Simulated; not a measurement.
ZrS

The calculation's input:

```
crystal:
  lattice:
    - [0.0, 2.6796166031, 2.6796166031]
    - [2.6796166031, 0.0, 2.6796166031]
    - [2.6796166031, 2.6796166031, 0.0]
  atoms:
    - { symbol: Zr, position: [0.0120990949, 0.0120990949, -0.0120990949] }
    - { symbol: S, position: [0.4655734332, 0.4655734332, 0.5344265668] }
basis:
  ecutwfc: 420
kpoints:
  mp_grid: { grid: [14, 14, 14] }
hamiltonian:
  xc: pbe
scf:
  occupations: { method: gaussian, width: 0.15 }
output:
  forces: true
  stress: true
  eigenvalues: true
  write_density: true
  write_potential: true
  elf: true
  volumetric_format: npy
```

Launched as:

```sh
dft run input.yaml --threads 1 --pin off --max-ram 2048MiB --backend cpu --events-out ev --progress --plain --runs-dir out
```

Below, planes, directions and counts refer to the conventional cell (a = 3.79 Å, b = 3.79 Å, c = 5.36 Å, α = 90.00°, β = 90.00°, γ = 90.00°).

Space group I4mm; changed on purpose from its base cell (mode 6 frozen in at -0.180 Å, equal normal strain along x, y and z +0.0250); not relaxed (largest force 1.2 eV/Å); computed pressure about −5 GPa in this cell.

Method: DFT PBE, scalar-relativistic, plane waves, PAW.

In a PAW calculation such maps are meaningful between the atoms, not at the nuclei.

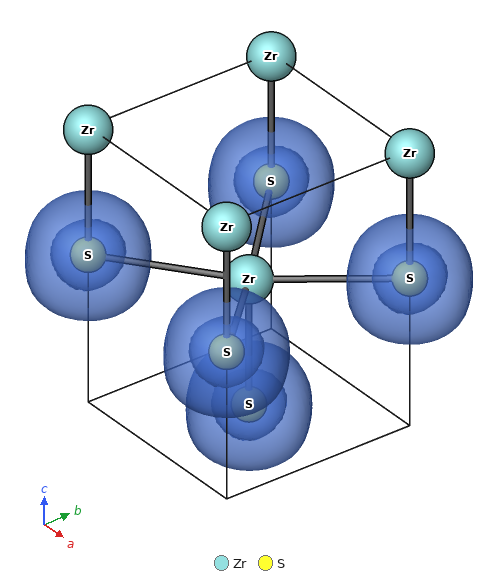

Figure 1. Isosurface of the electron localisation function at 0.75 (blue), seen at an oblique angle. Core shells and regions of very low density are left out. Sticks mark near contacts.

Identify the bonds, lone pairs and shells in this picture.

The ELF exceeds this value in two regions wrapped around S (the valence shell of each), counted in one cell of 4 atoms. Regions shared between cells count once. Along the contacts the grid gives the following. Zr–S (2.43 Å): the ELF peaks at about 0.85 in the valence shell of S, 0.8 Å from its nucleus, and is about 0.35 at the midpoint. Zr–S (2.69 Å): the ELF peaks at about 0.85 in the valence shell of S, 0.8 Å from its nucleus, and is about 0.25 at the midpoint: no shared electron pair shows on this line.

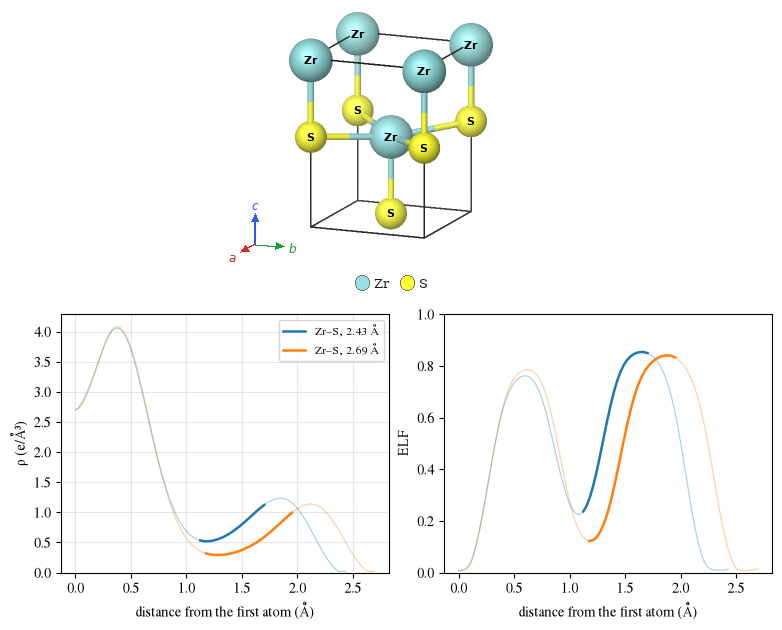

Figure 2. Valence charge density (pseudo) and electron localisation function along straight lines between neighbouring atoms. Thin, pale parts lie inside the atomic spheres. The structure is drawn too.

What can be read from the curves?

Zr–S (2.43 Å): the density is about 0.52 e/Å³ at the midpoint; the ELF peaks at about 0.85 in the valence shell of S, 0.8 Å from its nucleus, and is about 0.35 at the midpoint.
Zr–S (2.69 Å): ρ is about 0.3 e/Å³ halfway; the ELF peaks at about 0.85 in the valence shell of S, 0.8 Å from its nucleus, and is about 0.25 at the midpoint (no shared electron pair shows on this line).

Metal or insulator at this level of theory?

It is metallic or semimetallic at this level of theory: no gap opens.

Cost: the PBE single point behind this (2 atoms in its input) took 19 s on one thread of AMD EPYC 7R43 (Zen 3), with a peak memory of 0.5 GiB. The host was shared, so the time is rough. The program was a development build.
